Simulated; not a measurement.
## C2H8B2O: molecular dynamics (part 1 of 3)

- system: C2H8B2O
- method: UKS revPBE-d3bj/6-31G*

The geometry comes from this level: PBE0-D4/def2-TZVP. Figures and captions count atoms from 1; the log counts them from 0 in places.

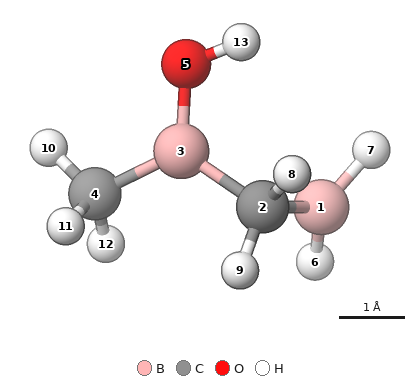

Figure 1. The structure as given in the input (ball-and-stick view, seen at a tilt; atoms are numbered from 1 in the order of the input).

The input:
```yaml
crystal:
  periodic: [false, false, false]
  atoms:
    - {symbol: B, position_ang: [-1.791708, -0.118706, -0.564940]}
    - {symbol: C, position_ang: [-0.337754, -0.249310, -1.051857]}
    - {symbol: B, position_ang: [0.539137, 0.363321, 0.137471]}
    - {symbol: C, position_ang: [1.280873, -0.544416, 1.172643]}
    - {symbol: O, position_ang: [0.650171, 1.712109, 0.277267]}
    - {symbol: H, position_ang: [-2.315264, -0.989454, 0.069926]}
    - {symbol: H, position_ang: [-2.406952, 0.895922, -0.744988]}
    - {symbol: H, position_ang: [-0.142039, 0.353352, -1.945352]}
    - {symbol: H, position_ang: [-0.024016, -1.284020, -1.204342]}
    - {symbol: H, position_ang: [1.727536, 0.021067, 1.991916]}
    - {symbol: H, position_ang: [2.077492, -1.105860, 0.671016]}
    - {symbol: H, position_ang: [0.604524, -1.298789, 1.587356]}
    - {symbol: H, position_ang: [0.158499, 2.210084, -0.381118]}
basis:
  gaussian: {orbitals: "6-31G*"}
magnetization: {spin_polarized: true, initial_magnetization: 0}
hamiltonian: {xc: {name: revPBE}, dispersion: d3bj}
md: {timestep: 1 fs, n_steps: 50, ensemble: nvt_langevin, temperature: 1500, initial_velocities: maxwell_boltzmann, friction: 0.01, seed: 542}
```

Run as:
```bash
dft run in.yaml --threads 4 --pin off --events-out ev --progress --plain --max-ram 10444MiB
```

What the program printed:
```
Functional definition: revPBE
  name "revPBE"
  cite "Zhang & Yang, Phys. Rev. Lett. 80, 890 (1998) doi:10.1103/PhysRevLett.80.890"
  cite "Perdew, Burke & Ernzerhof, Phys. Rev. Lett. 77, 3865 (1996) doi:10.1103/PhysRevLett.77.3865"
  parameter kappa = 1.245
  parameter beta = 0.06672455060314922
  exchange = pbe_x(kappa = kappa, mu = beta*pi^2/3)
  correlation = pbe_c(beta = beta)
1111 factors; their error is unknown
mean field evaluation 1: about -5591.6720 eV, gradient 5.2e1 eV
mean field evaluation 2: about -5573.7386 eV, gradient 8.0e1 eV
mean field evaluation 4: about -5603.3232 eV, gradient 4.3e0 eV
mean field evaluation 8: about -5603.3291 eV, gradient 2.1e-1 eV
mean field evaluation 16: about -5603.3293 eV, gradient 1.2e-5 eV
mean field -5603.32925258 eV, -205.9185519593 hartree, gradient 1.2e-5 eV, S^2 0.000000; 0 other end points of the search recorded, 0 dependent functions left out
the calculation of the forces begins
reference -5603.32928474 eV, -205.9185531412 hartree; 19, 19 occupied and 72, 72 virtual orbitals, 1111 factors
md step     0: t =     0.00 fs  T =  1384.6 K  F+E_penalty+E_count = -5603.93049240 eV  E_kin = 2.326680 eV  (29 SCF iters)
these checks for a lower state are left out or cut short: starts, cluster_reference, orbital_swaps, neighbouring_geometries, increment
1111 factors; their error is unknown
mean field -5603.15339059 eV, -205.9120891502 hartree, gradient 1.4e-5 eV, S^2 0.000000; 0 other end points of the search recorded, 0 dependent functions left out
the calculation of the forces begins
reference -5603.15342312 eV, -205.9120903457 hartree; 19, 19 occupied and 72, 72 virtual orbitals, 1111 factors
md step     1: t =     1.00 fs  T =  1223.8 K  F+E_penalty+E_count = -5603.75026008 eV  E_kin = 2.056391 eV  (29 SCF iters, 5 dispersion substeps)
[... from here on the SCF iterations and repeated set-up lines of each step are left out, up to the last step ...]
md step     2: t =     2.00 fs  T =  1013.2 K  F+E_penalty+E_count = -5603.43759945 eV  E_kin = 1.702605 eV  (31 SCF iters, 5 dispersion substeps)
md step     3: t =     3.00 fs  T =   895.6 K  F+E_penalty+E_count = -5603.24818102 eV  E_kin = 1.504916 eV  (31 SCF iters, 5 dispersion substeps)
md step     4: t =     4.00 fs  T =   860.0 K  F+E_penalty+E_count = -5603.10958411 eV  E_kin = 1.445124 eV  (31 SCF iters, 5 dispersion substeps)
md step     5: t =     5.00 fs  T =   725.3 K  F+E_penalty+E_count = -5603.00951880 eV  E_kin = 1.218765 eV  (31 SCF iters, 5 dispersion substeps)
md step     6: t =     6.00 fs  T =   750.6 K  F+E_penalty+E_count = -5602.99318772 eV  E_kin = 1.261241 eV  (31 SCF iters, 5 dispersion substeps)
md step     7: t =     7.00 fs  T =   751.3 K  F+E_penalty+E_count = -5602.99510860 eV  E_kin = 1.262450 eV  (31 SCF iters, 5 dispersion substeps)
md step     8: t =     8.00 fs  T =   761.9 K  F+E_penalty+E_count = -5602.92453335 eV  E_kin = 1.280241 eV  (31 SCF iters, 5 dispersion substeps)
md step     9: t =     9.00 fs  T =   783.7 K  F+E_penalty+E_count = -5602.79286657 eV  E_kin = 1.316885 eV  (31 SCF iters, 5 dispersion substeps)
md step    10: t =    10.00 fs  T =   810.8 K  F+E_penalty+E_count = -5602.80907697 eV  E_kin = 1.362489 eV  (31 SCF iters, 5 dispersion substeps)
md step    11: t =    11.00 fs  T =  1002.1 K  F+E_penalty+E_count = -5603.00087397 eV  E_kin = 1.683988 eV  (30 SCF iters, 5 dispersion substeps)
md step    12: t =    12.00 fs  T =  1098.6 K  F+E_penalty+E_count = -5603.12973761 eV  E_kin = 1.846035 eV  (31 SCF iters, 5 dispersion substeps)
md step    13: t =    13.00 fs  T =   966.4 K  F+E_penalty+E_count = -5602.93280317 eV  E_kin = 1.623940 eV  (31 SCF iters, 5 dispersion substeps)
md step    14: t =    14.00 fs  T =   723.1 K  F+E_penalty+E_count = -5602.50217841 eV  E_kin = 1.215044 eV  (31 SCF iters, 5 dispersion substeps)
md step    15: t =    15.00 fs  T =   505.7 K  F+E_penalty+E_count = -5602.13155655 eV  E_kin = 0.849842 eV  (32 SCF iters, 5 dispersion substeps)
md step    16: t =    16.00 fs  T =   434.7 K  F+E_penalty+E_count = -5602.04254687 eV  E_kin = 0.730432 eV  (32 SCF iters, 5 dispersion substeps)
md step    17: t =    17.00 fs  T =   609.7 K  F+E_penalty+E_count = -5602.27667244 eV  E_kin = 1.024544 eV  (32 SCF iters, 5 dispersion substeps)
md step    18: t =    18.00 fs  T =   812.4 K  F+E_penalty+E_count = -5602.59731510 eV  E_kin = 1.365203 eV  (30 SCF iters, 5 dispersion substeps)
md step    19: t =    19.00 fs  T =   769.7 K  F+E_penalty+E_count = -5602.65037902 eV  E_kin = 1.293370 eV  (31 SCF iters, 5 dispersion substeps)
md step    20: t =    20.00 fs  T =   692.6 K  F+E_penalty+E_count = -5602.35313403 eV  E_kin = 1.163866 eV  (31 SCF iters, 5 dispersion substeps)
md step    21: t =    21.00 fs  T =   742.4 K  F+E_penalty+E_count = -5602.32398575 eV  E_kin = 1.247438 eV  (30 SCF iters, 5 dispersion substeps)
md step    22: t =    22.00 fs  T =  1037.6 K  F+E_penalty+E_count = -5602.78915044 eV  E_kin = 1.743487 eV  (30 SCF iters, 5 dispersion substeps)
md step    23: t =    23.00 fs  T =  1199.4 K  F+E_penalty+E_count = -5603.02960110 eV  E_kin = 2.015413 eV  (31 SCF iters, 5 dispersion substeps)
md step    24: t =    24.00 fs  T =  1141.4 K  F+E_penalty+E_count = -5602.86954427 eV  E_kin = 1.917983 eV  (31 SCF iters, 5 dispersion substeps)
md step    25: t =    25.00 fs  T =   963.2 K  F+E_penalty+E_count = -5602.56287005 eV  E_kin = 1.618525 eV  (31 SCF iters, 5 dispersion substeps)
md step    26: t =    26.00 fs  T =   822.9 K  F+E_penalty+E_count = -5602.37022254 eV  E_kin = 1.382747 eV  (32 SCF iters, 5 dispersion substeps)
md step    27: t =    27.00 fs  T =   838.0 K  F+E_penalty+E_count = -5602.38949133 eV  E_kin = 1.408091 eV  (31 SCF iters, 5 dispersion substeps)
md step    28: t =    28.00 fs  T =   934.1 K  F+E_penalty+E_count = -5602.52407894 eV  E_kin = 1.569561 eV  (30 SCF iters, 5 dispersion substeps)
md step    29: t =    29.00 fs  T =   899.3 K  F+E_penalty+E_count = -5602.56843892 eV  E_kin = 1.511158 eV  (31 SCF iters, 5 dispersion substeps)
md step    30: t =    30.00 fs  T =   970.3 K  F+E_penalty+E_count = -5602.57608661 eV  E_kin = 1.630412 eV  (31 SCF iters, 5 dispersion substeps)
md step    31: t =    31.00 fs  T =   975.4 K  F+E_penalty+E_count = -5602.52149382 eV  E_kin = 1.639075 eV  (31 SCF iters, 5 dispersion substeps)
md step    32: t =    32.00 fs  T =   894.1 K  F+E_penalty+E_count = -5602.30356749 eV  E_kin = 1.502458 eV  (31 SCF iters, 5 dispersion substeps)
md step    33: t =    33.00 fs  T =   856.8 K  F+E_penalty+E_count = -5602.22088059 eV  E_kin = 1.439783 eV  (31 SCF iters, 5 dispersion substeps)
md step    34: t =    34.00 fs  T =   958.9 K  F+E_penalty+E_count = -5602.36134158 eV  E_kin = 1.611293 eV  (31 SCF iters, 5 dispersion substeps)
md step    35: t =    35.00 fs  T =  1059.7 K  F+E_penalty+E_count = -5602.47439349 eV  E_kin = 1.780655 eV  (31 SCF iters, 5 dispersion substeps)
md step    36: t =    36.00 fs  T =   941.9 K  F+E_penalty+E_count = -5602.42537159 eV  E_kin = 1.582789 eV  (31 SCF iters, 5 dispersion substeps)
md step    37: t =    37.00 fs  T =   858.9 K  F+E_penalty+E_count = -5602.29902445 eV  E_kin = 1.443216 eV  (31 SCF iters, 5 dispersion substeps)
md step    38: t =    38.00 fs  T =   722.9 K  F+E_penalty+E_count = -5602.18161246 eV  E_kin = 1.214772 eV  (33 SCF iters, 5 dispersion substeps)
md step    39: t =    39.00 fs  T =   720.9 K  F+E_penalty+E_count = -5602.10593417 eV  E_kin = 1.211363 eV  (32 SCF iters, 5 dispersion substeps)
md step    40: t =    40.00 fs  T =   742.0 K  F+E_penalty+E_count = -5602.19455835 eV  E_kin = 1.246881 eV  (31 SCF iters, 5 dispersion substeps)
md step    41: t =    41.00 fs  T =   896.4 K  F+E_penalty+E_count = -5602.52240598 eV  E_kin = 1.506223 eV  (31 SCF iters, 5 dispersion substeps)
md step    42: t =    42.00 fs  T =   957.6 K  F+E_penalty+E_count = -5602.56939687 eV  E_kin = 1.609057 eV  (31 SCF iters, 5 dispersion substeps)
md step    43: t =    43.00 fs  T =   797.4 K  F+E_penalty+E_count = -5602.21793779 eV  E_kin = 1.339892 eV  (31 SCF iters, 5 dispersion substeps)
md step    44: t =    44.00 fs  T =   623.1 K  F+E_penalty+E_count = -5601.98520217 eV  E_kin = 1.047099 eV  (31 SCF iters, 5 dispersion substeps)
md step    45: t =    45.00 fs  T =   752.9 K  F+E_penalty+E_count = -5602.20453952 eV  E_kin = 1.265165 eV  (32 SCF iters, 5 dispersion substeps)
md step    46: t =    46.00 fs  T =  1018.9 K  F+E_penalty+E_count = -5602.62368463 eV  E_kin = 1.712162 eV  (31 SCF iters, 5 dispersion substeps)
md step    47: t =    47.00 fs  T =  1198.8 K  F+E_penalty+E_count = -5602.91614372 eV  E_kin = 2.014514 eV  (31 SCF iters, 5 dispersion substeps)
md step    48: t =    48.00 fs  T =  1198.8 K  F+E_penalty+E_count = -5602.84629323 eV  E_kin = 2.014459 eV  (30 SCF iters, 5 dispersion substeps)
md step    49: t =    49.00 fs  T =   902.7 K  F+E_penalty+E_count = -5602.33852281 eV  E_kin = 1.516915 eV  (31 SCF iters, 5 dispersion substeps)
these checks for a lower state are left out or cut short: starts, cluster_reference, orbital_swaps, neighbouring_geometries, increment
1111 factors; their error is unknown
mean field -5601.73838924 eV, -205.8600888100 hartree, gradient 1.7e-5 eV, S^2 0.000000; 0 other end points of the search recorded, 0 dependent functions left out
the calculation of the forces begins
reference -5601.73842274 eV, -205.8600900412 hartree; 19, 19 occupied and 72, 72 virtual orbitals, 1111 factors
1111 factors; their error is unknown
mean field evaluation 416: about -5601.8174 eV, gradient 9.8e-2 eV
mean field -5601.73838924 eV, -205.8600888100 hartree, gradient 1.9e-5 eV, S^2 0.000000; 1 other end points of the search recorded, 0 dependent functions left out
the calculation of the forces begins
reference -5601.73842274 eV, -205.8600900412 hartree; 19, 19 occupied and 72, 72 virtual orbitals, 1111 factors
md step    50: t =    50.00 fs  T =   886.6 K  F+E_penalty+E_count = -5602.32394391 eV  E_kin = 1.489825 eV  (31 SCF iters, 5 dispersion substeps)
```

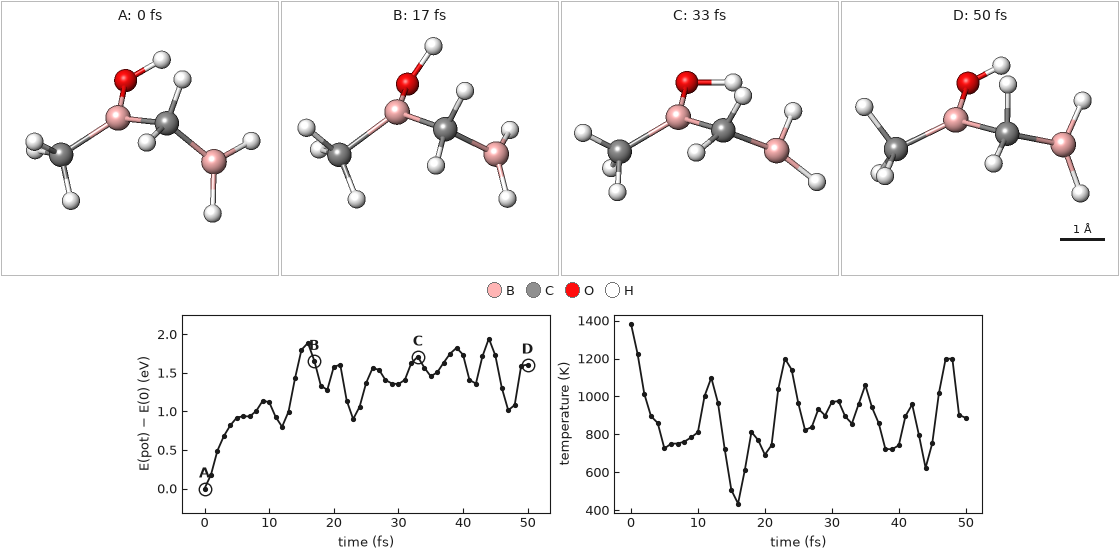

Figure 2. Frames of the molecular dynamics (ball-and-stick, seen at a tilt) above the curves, on which the letters mark them. The trajectory kept here has 51 frames over 50 fs. The temperature starts at 1385 K, ranges from 435 to 1385 K and averages 900 K over the second half. The potential energy ends 1.607 eV above its first value. After an unweighted best fit of the last frame on the first, the root-mean-square displacement is 0.61 Å, and H12 has moved furthest (1.19 Å).

```
Total energy: -5602.32397741 eV, -205.8816087783 hartree
Atom 0 at    -1.877300     0.315029    -0.529356 Å, force     1.027186     0.606978     0.014189 eV/Å
Atom 1 at    -0.528067    -0.389074    -0.904333 Å, force     0.799406     2.179186     0.106737 eV/Å
Atom 2 at     0.577983     0.378037     0.231811 Å, force    -2.406882     0.498448    -0.745275 eV/Å
Atom 3 at     1.580940    -0.480836     1.016002 Å, force     3.524613    -1.536131     0.789521 eV/Å
Atom 4 at     0.569677     1.764149     0.461900 Å, force     4.901225    -5.380670     3.166346 eV/Å
Atom 5 at    -2.698603    -0.276843     0.124215 Å, force    -0.332689     0.172897    -0.142558 eV/Å
Atom 6 at    -1.940792     1.579370    -0.768189 Å, force    -0.237543    -1.351675     0.299216 eV/Å
Atom 7 at    -0.081909     0.271400    -1.737287 Å, force    -0.356118    -1.295900     0.168516 eV/Å
Atom 8 at    -0.448131    -1.507382    -1.031665 Å, force     0.205685     1.076197     0.195894 eV/Å
Atom 9 at     1.621014    -0.275638     2.246517 Å, force     0.083618    -0.623364    -3.161193 eV/Å
Atom 10 at     2.650933    -0.128310     0.504990 Å, force    -1.990664    -0.439399     1.551343 eV/Å
Atom 11 at     1.646247    -1.646539     0.710538 Å, force    -0.627656     2.324273     1.099125 eV/Å
Atom 12 at     0.016041     2.316747     0.069692 Å, force    -4.590182     3.769161    -3.341861 eV/Å
Dipole moment:     0.169499     0.012253    -0.132646 e Å
```

Trajectory as extended XYZ (Å, eV, eV/Å), 35 of the 51 frames kept, from step=0 to step=50:
```
13
Properties=species:S:1:pos:R:3:forces:R:3 step=0 time_fs=0.0 energy=-5603.93049 temperature=1384.6
B    -1.7917   -0.1187   -0.5649   -0.1028   0.0178   0.0537
C    -0.3378   -0.2493   -1.0519   -0.0171  -0.0964  -0.1449
B     0.5391    0.3633    0.1375   -0.1627  -0.2507  -0.1116
C     1.2809   -0.5444    1.1726    0.0170  -0.0094   0.0161
O     0.6502    1.7121    0.2773    0.5813   0.3963   0.7578
H    -2.3153   -0.9895    0.0699   -0.1154  -0.1856   0.1476
H    -2.4070    0.8959   -0.7450   -0.1374   0.2279  -0.0340
H    -0.1420    0.3534   -1.9454    0.0725   0.1813  -0.3078
H    -0.0240   -1.2840   -1.2043    0.1143  -0.3431  -0.0683
H     1.7275    0.0211    1.9919    0.1635   0.1853   0.2932
H     2.0775   -1.1059    0.6710    0.2758  -0.1957  -0.1520
H     0.6045   -1.2988    1.5874   -0.2275  -0.2521   0.1461
H     0.1585    2.2101   -0.3811   -0.4614   0.3246  -0.5960
13
Properties=species:S:1:pos:R:3:forces:R:3 step=1 time_fs=1.0 energy=-5603.75026 temperature=1223.8
B    -1.7979   -0.1051   -0.5613    0.4048  -0.1002  -0.2216
C    -0.3333   -0.2556   -1.0520   -0.1744   0.4173  -0.4754
B     0.5514    0.3556    0.1289   -0.4832   0.2861  -0.3751
C     1.2793   -0.5331    1.1553    1.3332  -1.0887   1.6020
O     0.6373    1.7082    0.2914    1.7614  -1.0400   2.3765
H    -2.3632   -0.9679    0.0158   -0.1798  -0.5706   0.3603
H    -2.4014    0.9002   -0.6901   -0.2694   0.7379  -0.1535
H    -0.1162    0.3298   -1.9725   -0.1140   0.0273   0.1630
H    -0.0417   -1.2853   -1.2099    0.1863  -0.7085  -0.0621
H     1.7434    0.0190    2.0462   -0.4798  -0.4964  -1.0245
H     2.0972   -1.1543    0.6814   -0.3205   0.5989   0.1184
H     0.6353   -1.3475    1.5710   -0.0822   0.4147  -0.0949
H     0.2149    2.2287   -0.3414   -1.5824   1.5223  -2.2132
13
Properties=species:S:1:pos:R:3:forces:R:3 step=3 time_fs=3.0 energy=-5603.24818 temperature=895.6
B    -1.8083   -0.0808   -0.5554    0.7789  -0.0679  -0.5312
C    -0.3301   -0.2685   -1.0552   -0.0964   0.7795  -1.0755
B     0.5743    0.3433    0.1122   -1.0918   1.1161  -0.8206
C     1.2818   -0.5183    1.1302    2.9563  -2.9076   3.5334
O     0.6198    1.6995    0.3242    1.2306  -0.5237   1.4666
H    -2.4430   -0.9435   -0.0820   -0.2135  -0.9513   0.4488
H    -2.3994    0.9305   -0.5729   -0.1674   1.0692  -0.1987
H    -0.0662    0.2792   -2.0267   -0.4633  -0.1886   0.9701
H    -0.0764   -1.3061   -1.2174    0.1541  -0.7949   0.0070
H     1.7677    0.0018    2.1321   -1.0829  -0.9452  -2.4677
H     2.1259   -1.2214    0.6916   -0.8680   1.6136   0.2691
H     0.7027   -1.4214    1.5343   -0.2004   1.1756  -0.2846
H     0.2841    2.3023   -0.3196   -0.9362   0.6252  -1.3166
```

Time and hardware: the run behind this (13 atoms in its input) took 77 s on 4 threads of Arm Neoverse V1. The host was shared with other jobs. The program was a development build.
